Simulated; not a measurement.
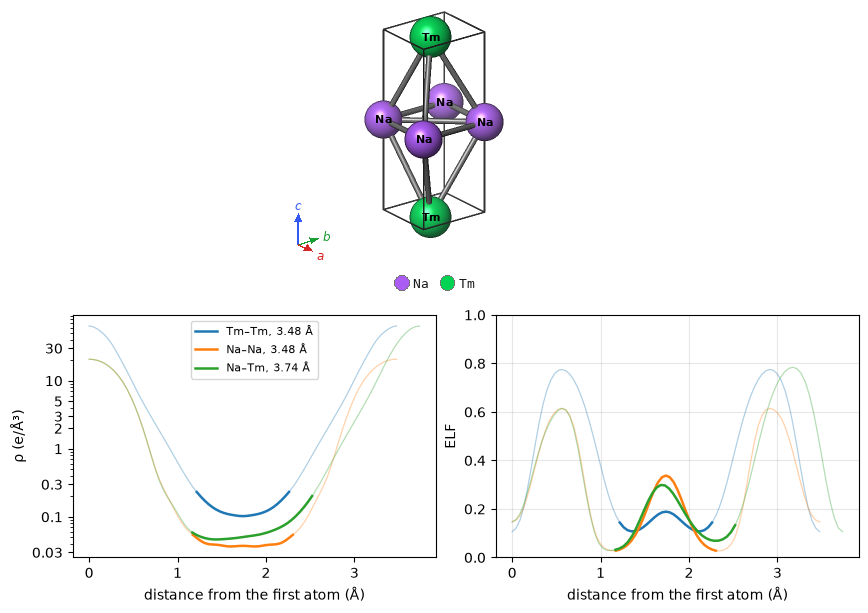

NaTm. Valence electron density and ELF along straight lines between neighbouring atoms. Thin, pale parts lie inside the atomic spheres. The structure is drawn too.

Space group P-6m2; a structure from a database of computed crystals, not necessarily the ambient phase; computed without spin polarisation; no Hubbard U on the f states and no spin–orbit coupling.

All numbers below come from DFT, PBE, PAW with the program's default frozen-core files, scalar-relativistic.

Core electrons are frozen (PAW), and the valence fields are smoothed inside the atomic spheres.

> What can be read from the curves?

Tm–Tm (3.48 Å): ρ is about 0.1 e/Å³ halfway; the ELF is about 0.20 at the midpoint: no localised pair shows between them.
Na–Na (3.48 Å): ρ is about 0.04 e/Å³ halfway; the ELF is about 0.35 at the midpoint.
Na–Tm (3.74 Å): ρ is about 0.05 e/Å³ halfway, with its minimum of 0.05 e/Å³ about 1.4 Å from Na; the ELF is about 0.25 at the midpoint; no shared electron pair shows on this line.

Timing: the run behind this (2 atoms in its input) took 4.3 s (wall time) on one thread of AMD EPYC 9R45 (Zen 5), with a peak memory of 0.48 GiB. The host was shared, so the time is rough. The program was a development build.
